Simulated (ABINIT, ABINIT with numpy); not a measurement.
# AlN (scaled on purpose to 1.08 of the tabulated volume): electron–phonon self-energy of the band edges in ABINIT, part 2 of 2

How far do phonons shift the band edges of AlN (scaled on purpose to 1.08 of the tabulated volume), and how fast does the sum over wavevectors converge?

ABINIT 10.8.3; DFT LDA, scalar-relativistic, plane waves, PseudoDojo norm-conserving pseudopotentials.

So far. Step 3 (Phonons and first-order potentials): The ε∞ is isotropic, 5.46. Step 6 (The electron–phonon self-energy, k-mesh 8×8×8, fine …): On the mass shell the zero-point shift moves by +201 meV from the mesh before.

## Step 7: Self-energy, k-mesh 16×16×16, fine mesh 16×16×16

A denser mesh for the sum, with the potentials interpolated from the coarse one.

Input file eph_q16.abi:

```
# electron-phonon self-energy
optdriver 7
eph_task 4
getddb_filepath "merged_DDB"
getdvdb_filepath "merged_DVDB"
getwfk_filepath "nscf16_14o_WFK"
getpot_filepath "gso_POT"
ddb_ngqpt 4 4 4
eph_ngqpt_fine 16 16 16
eph_stern 1
eph_intmeth 1
zcut 0.01 eV
tmesh 0.0 100.0 9
gw_qprange 0
symsigma 1
eph_frohl_ntheta 12
nfreqsp 241
freqspmax 2.4 eV
prtphdos 0
mixprec 1
boxcutmin 1.1
tolwfr 1.0d-14

# basis, mesh and filling
ecut 42.0
ngkpt 16 16 16
nshiftk 1
shiftk 0.0 0.0 0.0
istwfk *1
occopt 1
nband 14
nstep 100
diemac 9.0
prtebands 0
prtgsr 0

# cell and atoms
acell 5.578489927 5.578489927 5.578489927
rprim 
    -0.7071067812 0.0 0.7071067812
    0.0 0.7071067812 0.7071067812
    -0.7071067812 0.7071067812 0.0
ntypat 2
znucl 13 7
natom 2
typat 1 2
xred 
    0.5 0.5 0.5
    0.0 0.0 0.0
pp_dirpath "./pseudo"
pseudos "Al.upf, N.upf"
```

On the command line:

```console
$ OMP_NUM_THREADS=1 mpirun -n 4 abinit eph_q16.abi > eph_q16.log
```

Numbers of over 12 decimals in the logs are rounded to 6 here.

The log of the run:

```text
- input  file    -> eph_q16.abi
- output file    -> eph_q16.abo
- root for input  files -> eph_q16i
- root for output files -> eph_q16o

 Symmetries : space group Fm -3 m (#225); Bravais cF (face-center cubic)
================================================================================
 Values of the parameters that define the memory need of the present run
     intxc =       0    ionmov =       0      iscf =       7    lmnmax =       6
     lnmax =       6     mgfft =      18  mpssoang =       3    mqgrid =    3001
[...]
tolwfr      1.00000000E-14
            tmesh      0.00000000E+00  1.00000000E+02  9.00000000E+00
            typat      1  2
           xangst     -2.0873861043E+00  2.0873861043E+00  2.0873861043E+00
[...]
xcart     -3.9445880562E+00  3.9445880562E+00  3.9445880562E+00
                       0.0000000000E+00  0.0000000000E+00  0.0000000000E+00
             xred      5.0000000000E-01  5.0000000000E-01  5.0000000000E-01
                       0.0000000000E+00  0.0000000000E+00  0.0000000000E+00
             zcut      3.67493222E-04 Hartree
            znucl       13.00000    7.00000

================================================================================
```

Wall time 33 s (4 MPI ranks of Arm Neoverse V1, shared host); peak memory 0.11 GiB.

Bands 1 to 4 are filled; E_QP and Z are left blank where the level sits near a pole and the linearised equation fails. Self energy, by row:

```csv
T (K),k1,k2,k3,band,E_KS (eV),E_QP (eV),E_QP - E_KS (eV),Re Sigma(E_KS) (eV),Im Sigma(E_KS) (eV),Z,Fan-Migdal (eV),Debye-Waller (eV)
0,0,0,0,2,8.3,8.425,0.126,0.191,-0.005,0.657,-3.156,3.347
0,0,0,0,3,8.3,8.425,0.126,0.191,-0.005,0.657,-3.156,3.347
0,0,0,0,4,8.3,8.425,0.126,0.191,-0.005,0.657,-3.156,3.347
0,0,0,0,5,12.76,12.54,-0.213,-0.239,-0.003,0.892,-0.641,0.403
300,0,0,0,2,8.3,8.412,0.112,0.204,-0.01,0.549,-4.588,4.792
300,0,0,0,3,8.3,8.412,0.112,0.204,-0.01,0.549,-4.588,4.792
300,0,0,0,4,8.3,8.412,0.112,0.204,-0.01,0.549,-4.588,4.792
300,0,0,0,5,12.76,12.48,-0.273,-0.287,-0.004,0.95,-0.887,0.6
600,0,0,0,2,8.3,-,-,0.255,-0.024,-,-7.732,7.987
600,0,0,0,3,8.3,-,-,0.255,-0.024,-,-7.732,7.987
600,0,0,0,4,8.3,-,-,0.255,-0.024,-,-7.732,7.987
600,0,0,0,5,12.76,-,-,-0.416,-0.011,-,-1.431,1.015
0,0.5,0.5,0,3,5.735,-,-,0.166,-0.146,-,-2.118,2.285
0,0.5,0.5,0,4,5.735,-,-,0.166,-0.146,-,-2.118,2.285
0,0.5,0.5,0,5,11.91,11.78,-0.133,-0.147,-0.001,0.904,-0.3,0.154
300,0.5,0.5,0,3,5.735,-,-,0.157,-0.174,-,-3.12,3.277
300,0.5,0.5,0,4,5.735,-,-,0.157,-0.174,-,-3.12,3.277
300,0.5,0.5,0,5,11.91,11.76,-0.145,-0.164,-0.001,0.887,-0.441,0.278
600,0.5,0.5,0,3,5.735,-,-,0.157,-0.258,-,-5.308,5.465
600,0.5,0.5,0,4,5.735,-,-,0.157,-0.258,-,-5.308,5.465
600,0.5,0.5,0,5,11.91,11.73,-0.177,-0.215,-0.002,0.821,-0.716,0.501
```

Non-adiabatic Allen-Heine-Cardona theory, fixed cell. Shift of the fundamental gap, on the mass shell against temperature:

```csv
temperature (K),"shift of the fundamental gap, on the mass shell (meV)"
0,-338
100,-341
200,-349
300,-368
400,-397
500,-431
600,-470
700,-512
800,-556
```

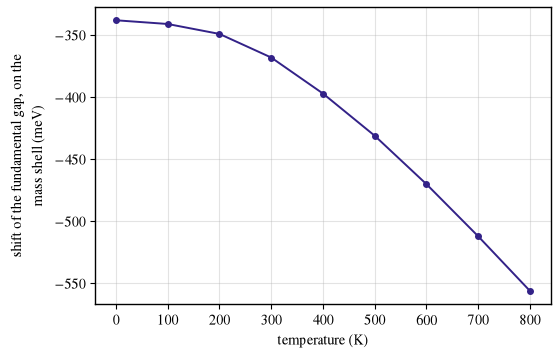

Shift of the fundamental gap, on the mass shell, plotted against temperature.

On the mass shell the zero-point shift moves by +71 meV from the mesh before.

## Step 8: Bands for the sum, k-mesh 24×24×24

The geometry of step 4 again, with the k-mesh changed.

Input file nscf24_14.abi:

```
# bands on the mesh of the sum
iscf -2
getden_filepath "gso_DEN"
tolwfr 1.0d-16
nbdbuf 4
prtwf 1

# basis, mesh and filling
ecut 42.0
ngkpt 24 24 24
nshiftk 1
shiftk 0.0 0.0 0.0
istwfk *1
occopt 1
nband 18
nstep 100
diemac 9.0
prtebands 0
prtgsr 0

# cell and atoms
acell 5.578489927 5.578489927 5.578489927
rprim 
    -0.7071067812 0.0 0.7071067812
    0.0 0.7071067812 0.7071067812
    -0.7071067812 0.7071067812 0.0
ntypat 2
znucl 13 7
natom 2
typat 1 2
xred 
    0.5 0.5 0.5
    0.0 0.0 0.0
pp_dirpath "./pseudo"
pseudos "Al.upf, N.upf"
```

The mesh is denser.

On the command line:

```console
$ OMP_NUM_THREADS=1 mpirun -n 4 abinit nscf24_14.abi > nscf24_14.log
```

The log of the run:

```text
- input  file    -> nscf24_14.abi
- output file    -> nscf24_14.abo
- root for input  files -> nscf24_14i
- root for output files -> nscf24_14o

 Symmetries : space group Fm -3 m (#225); Bravais cF (face-center cubic)
================================================================================
 Values of the parameters that define the memory need of the present run
     intxc =       0    ionmov =       0      iscf =      -2    lmnmax =       6
     lnmax =       6     mgfft =      36  mpssoang =       3    mqgrid =    3001
[...]
[...]
                       outvars : Printing only first  50 k-points.
           xangst     -2.0873861043E+00  2.0873861043E+00  2.0873861043E+00
[...]
xcart     -3.9445880562E+00  3.9445880562E+00  3.9445880562E+00
                       0.0000000000E+00  0.0000000000E+00  0.0000000000E+00
             xred      5.0000000000E-01  5.0000000000E-01  5.0000000000E-01
                       0.0000000000E+00  0.0000000000E+00  0.0000000000E+00
            znucl       13.00000    7.00000

================================================================================
```

Run time: 69 s. Hardware: 4 MPI ranks; peak memory 0.11 GiB; 4.6 min of CPU time.

## Step 9: The electron–phonon self-energy, k-mesh 24×24×24, fine mesh 24×24×24

A denser mesh for the sum, with the potentials interpolated from the coarse one.

eph_q24.abi, as its differences from eph_q16.abi of step 7:

```diff
@@ -5,6 +5,6 @@
 getdvdb_filepath "merged_DVDB"
-getwfk_filepath "nscf16_14o_WFK"
+getwfk_filepath "nscf24_14o_WFK"
 getpot_filepath "gso_POT"
 ddb_ngqpt 4 4 4
-eph_ngqpt_fine 16 16 16
+eph_ngqpt_fine 24 24 24
 eph_stern 1
@@ -25,3 +25,3 @@
 ecut 42.0
-ngkpt 16 16 16
+ngkpt 24 24 24
 nshiftk 1
```

On the command line:

```console
$ OMP_NUM_THREADS=1 mpirun -n 4 abinit eph_q24.abi > eph_q24.log
```

The log of the run:

```text
- input  file    -> eph_q24.abi
- output file    -> eph_q24.abo
- root for input  files -> eph_q24i
- root for output files -> eph_q24o

 Symmetries : space group Fm -3 m (#225); Bravais cF (face-center cubic)
================================================================================
 Values of the parameters that define the memory need of the present run
     intxc =       0    ionmov =       0      iscf =       7    lmnmax =       6
     lnmax =       6     mgfft =      18  mpssoang =       3    mqgrid =    3001
[...]
tolwfr      1.00000000E-14
            tmesh      0.00000000E+00  1.00000000E+02  9.00000000E+00
            typat      1  2
           xangst     -2.0873861043E+00  2.0873861043E+00  2.0873861043E+00
[...]
xcart     -3.9445880562E+00  3.9445880562E+00  3.9445880562E+00
                       0.0000000000E+00  0.0000000000E+00  0.0000000000E+00
             xred      5.0000000000E-01  5.0000000000E-01  5.0000000000E-01
                       0.0000000000E+00  0.0000000000E+00  0.0000000000E+00
             zcut      3.67493222E-04 Hartree
            znucl       13.00000    7.00000

================================================================================
```

It took 94 s on 4 MPI ranks; peak memory 0.16 GiB.

Bands 1 to 4 are filled; E_QP and Z are left blank where the level sits near a pole and the linearised equation fails. Self energy, by row:

```csv
T (K),k1,k2,k3,band,E_KS (eV),E_QP (eV),E_QP - E_KS (eV),Re Sigma(E_KS) (eV),Im Sigma(E_KS) (eV),Z,Fan-Migdal (eV),Debye-Waller (eV)
0,0,0,0,2,8.3,8.413,0.113,0.187,-0.007,0.605,-3.163,3.35
0,0,0,0,3,8.3,8.413,0.113,0.187,-0.007,0.605,-3.163,3.35
0,0,0,0,4,8.3,8.413,0.113,0.187,-0.007,0.605,-3.163,3.35
0,0,0,0,5,12.76,12.56,-0.193,-0.23,-0.004,0.841,-0.633,0.403
300,0,0,0,2,8.3,8.411,0.112,0.198,-0.014,0.564,-4.64,4.839
300,0,0,0,3,8.3,8.411,0.112,0.198,-0.014,0.564,-4.64,4.839
300,0,0,0,4,8.3,8.411,0.112,0.198,-0.014,0.564,-4.64,4.839
300,0,0,0,5,12.76,12.53,-0.225,-0.28,-0.005,0.804,-0.886,0.606
600,0,0,0,2,8.3,-,-,0.241,-0.044,-,-7.838,8.079
600,0,0,0,3,8.3,-,-,0.241,-0.044,-,-7.838,8.079
600,0,0,0,4,8.3,-,-,0.241,-0.044,-,-7.838,8.079
600,0,0,0,5,12.76,12.48,-0.271,-0.422,-0.01,0.642,-1.448,1.026
0,0.5,0.5,0,3,5.735,-,-,0.107,-0.188,-,-2.179,2.287
0,0.5,0.5,0,4,5.735,-,-,0.107,-0.188,-,-2.179,2.287
0,0.5,0.5,0,5,11.91,11.79,-0.118,-0.14,-0.002,0.846,-0.293,0.154
300,0.5,0.5,0,3,5.735,-,-,0.09,-0.223,-,-3.218,3.309
300,0.5,0.5,0,4,5.735,-,-,0.09,-0.223,-,-3.218,3.309
300,0.5,0.5,0,5,11.91,11.79,-0.123,-0.161,-0.005,0.762,-0.441,0.28
600,0.5,0.5,0,3,5.735,-,-,0.07,-0.325,-,-5.458,5.528
600,0.5,0.5,0,4,5.735,-,-,0.07,-0.325,-,-5.458,5.528
600,0.5,0.5,0,5,11.91,-,-,-0.24,-0.021,-,-0.746,0.506
```

Non-adiabatic Allen-Heine-Cardona theory, fixed cell. The shift of the fundamental gap, on the mass shell by temperature:

```csv
temperature (K),"shift of the fundamental gap, on the mass shell (meV)"
0,-327
100,-329
200,-338
300,-359
400,-392
500,-434
600,-481
700,-532
800,-586
```

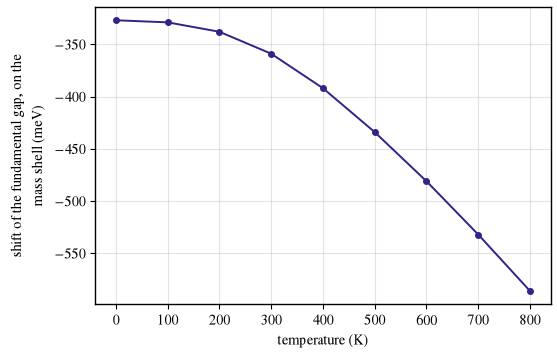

Shift of the fundamental gap, on the mass shell against temperature.

On the mass shell the zero-point shift moves by +11 meV from the mesh before.

## Step 10: Self-energy on 24×24×24, no Fröhlich term, k-mesh 24×24×24, fine mesh 24×24×24

eph_q24-nofrohl.abi, as its differences from eph_q24.abi of step 9:

```diff
@@ -15,3 +15,3 @@
 symsigma 1
-eph_frohl_ntheta 12
+eph_frohl_ntheta 0
 nfreqsp 241
```

On the command line:

```console
$ OMP_NUM_THREADS=1 mpirun -n 4 abinit eph_q24-nofrohl.abi > eph_q24-nofrohl.log
```

The log of the run:

```text
- input  file    -> eph_q24-nofrohl.abi
- output file    -> eph_q24-nofrohl.abo
- root for input  files -> eph_q24-nofrohli
- root for output files -> eph_q24-nofrohlo

 Symmetries : space group Fm -3 m (#225); Bravais cF (face-center cubic)
================================================================================
 Values of the parameters that define the memory need of the present run
     intxc =       0    ionmov =       0      iscf =       7    lmnmax =       6
     lnmax =       6     mgfft =      18  mpssoang =       3    mqgrid =    3001
[...]
tolwfr      1.00000000E-14
            tmesh      0.00000000E+00  1.00000000E+02  9.00000000E+00
            typat      1  2
           xangst     -2.0873861043E+00  2.0873861043E+00  2.0873861043E+00
[...]
xcart     -3.9445880562E+00  3.9445880562E+00  3.9445880562E+00
                       0.0000000000E+00  0.0000000000E+00  0.0000000000E+00
             xred      5.0000000000E-01  5.0000000000E-01  5.0000000000E-01
                       0.0000000000E+00  0.0000000000E+00  0.0000000000E+00
             zcut      3.67493222E-04 Hartree
            znucl       13.00000    7.00000

================================================================================
```

The job ended after 92 s (4 MPI ranks; peak memory 0.16 GiB).

This step gave:

```yaml
zero_point_shift_linearised: -169 meV
zero_point_shift_on_the_mass_shell: -241 meV
valence_shift: 144 meV, on the mass shell, 0 K
conduction_shift: -97 meV, on the mass shell, 0 K
gap_shift_at_300_k: -273 meV
```

Bands 1 to 4 are filled; E_QP and Z are left blank where the level sits near a pole and the linearised equation fails. Self energy, by row:

```csv
T (K),k1,k2,k3,band,E_KS (eV),E_QP (eV),E_QP - E_KS (eV),Re Sigma(E_KS) (eV),Im Sigma(E_KS) (eV),Z,Fan-Migdal (eV),Debye-Waller (eV)
0,0,0,0,2,8.3,8.387,0.087,0.144,-0.007,0.605,-3.206,3.35
0,0,0,0,3,8.3,8.387,0.087,0.144,-0.007,0.605,-3.206,3.35
0,0,0,0,4,8.3,8.387,0.087,0.144,-0.007,0.605,-3.206,3.35
0,0,0,0,5,12.76,12.6,-0.157,-0.187,-0.004,0.841,-0.59,0.403
300,0,0,0,2,8.3,8.387,0.088,0.155,-0.014,0.564,-4.683,4.839
300,0,0,0,3,8.3,8.387,0.088,0.155,-0.014,0.564,-4.683,4.839
300,0,0,0,4,8.3,8.387,0.088,0.155,-0.014,0.564,-4.683,4.839
300,0,0,0,5,12.76,12.56,-0.191,-0.237,-0.005,0.804,-0.843,0.606
600,0,0,0,2,8.3,-,-,0.198,-0.044,-,-7.881,8.079
600,0,0,0,3,8.3,-,-,0.198,-0.044,-,-7.881,8.079
600,0,0,0,4,8.3,-,-,0.198,-0.044,-,-7.881,8.079
600,0,0,0,5,12.76,12.51,-0.243,-0.379,-0.01,0.642,-1.405,1.026
0,0.5,0.5,0,3,5.735,-,-,0.065,-0.188,-,-2.222,2.287
0,0.5,0.5,0,4,5.735,-,-,0.065,-0.188,-,-2.222,2.287
0,0.5,0.5,0,5,11.91,11.83,-0.082,-0.097,-0.002,0.846,-0.25,0.154
300,0.5,0.5,0,3,5.735,-,-,0.047,-0.223,-,-3.261,3.309
300,0.5,0.5,0,4,5.735,-,-,0.047,-0.223,-,-3.261,3.309
300,0.5,0.5,0,5,11.91,11.82,-0.09,-0.118,-0.005,0.762,-0.398,0.28
600,0.5,0.5,0,3,5.735,-,-,0.027,-0.325,-,-5.501,5.528
600,0.5,0.5,0,4,5.735,-,-,0.027,-0.325,-,-5.501,5.528
600,0.5,0.5,0,5,11.91,-,-,-0.197,-0.021,-,-0.703,0.506
```

Non-adiabatic Allen-Heine-Cardona theory, fixed cell. Shift of the fundamental gap, on the mass shell against temperature:

```csv
temperature (K),"shift of the fundamental gap, on the mass shell (meV)"
0,-241
100,-244
200,-252
300,-273
400,-307
500,-348
600,-395
700,-447
800,-500
```

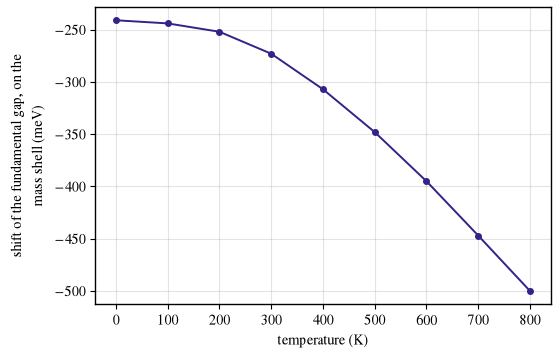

Shift of the fundamental gap, on the mass shell, plotted against temperature.

This run: without the analytic Froehlich term at the zone centre.

The two runs compared:

```csv
quantity,this run,reference run on the same mesh,difference
zero-point shift on the mass shell (meV),-241,-327,86
"valence shift (meV, on the mass shell, 0 K)",144,187,-43
"conduction shift (meV, on the mass shell, 0 K)",-97,-140,43
gap shift at 300 K (meV),-273,-359,86
```

The two runs differ clearly in the conduction shift: -97 meV, on the mass shell, 0 K against -140 meV, on the mass shell, 0 K.

## Step 11: Convergence with the mesh

This step: DFT LDA, scalar-relativistic, plane waves, PseudoDojo norm-conserving pseudopotentials (ABINIT with numpy post-processing).

Hardware: a CPU of Arm Neoverse V1, shared host.

Fundamental gap on each mesh; potentials interpolated from the coarse mesh. Series, by row:

```csv
mesh of the sum,Kohn-Sham gap (eV),"zero-point shift, linearised quasiparticle equation (meV)",zero-point shift on the mass shell (meV),the same without the Froehlich term at the zone centre (meV),shift at 300 K on the mass shell (meV),CPU time with the phonons (s)
4x4x4,3.608,-568,-610,-93,-623,2846
8x8x8,3.608,-354,-409,-152,-435,2878
16x16x16,3.608,-259,-338,-210,-368,3051
24x24x24,3.608,-231,-327,-241,-359,3466
```

## Step 12: Results

```yaml
kohn_sham_gap: 3.61 eV
zero_point_shift_of_the_gap_4x4x4_wavevectors: -610 meV on the mass shell, -568 meV linearised
zero_point_shift_of_the_gap_8x8x8_wavevectors: -409 meV on the mass shell, -354 meV linearised
zero_point_shift_of_the_gap_16x16x16_wavevectors: -338 meV on the mass shell, -259 meV linearised
zero_point_shift_of_the_gap_24x24x24_wavevectors: -327 meV on the mass shell, -231 meV linearised
shift_at_300_k_densest_mesh: -359 meV
```

In words: Zero-point motion shifts the gap of AlN (scaled on purpose to 1.08 of the tabulated volume) by -327 meV on the densest mesh, 9 % of the Kohn–Sham gap, and heating to 300 K adds -32 meV. The cell is of space group Fm-3m, at a pressure of -27 GPa at this level. On the densest mesh the valence top moves by +187 meV and the conduction bottom by -140 meV at 0 K. The last refinement of the mesh changed the shift by +11 meV, which is small against the shift. A quasiparticle weight far from one shows that the linearised equation is unreliable here; the on-shell value is the steadier one. The Fröhlich pole makes the plain sum converge as a + b/N at large N. The last two meshes, N = 16 and 24, extrapolate to a = -303 meV, against -327 meV with the analytic term on the densest mesh; coarser meshes do not yet follow the law. Without the analytic Fröhlich term at the zone centre the densest mesh gives -241 meV against -327 meV with it. The difference is the size of the analytic term on this mesh. Thermal expansion and anharmonic terms are left out, and cutoffs and meshes are modest. On the mass shell means the self-energy taken at the Kohn–Sham level; linearised means that value times the weight Z.

[Launcher and loader lines and one remark on files are left out of these logs.]

[Logs are printed without paths, hosts, clocks, repeated set-up lines and the standing remarks that a program may print on its own settings, such as how far it seeks lower states.]

[Hosts, paths, dates, database ids (printed as entryN), source tags and the programs' standing remarks are cut or masked in the printed files.]
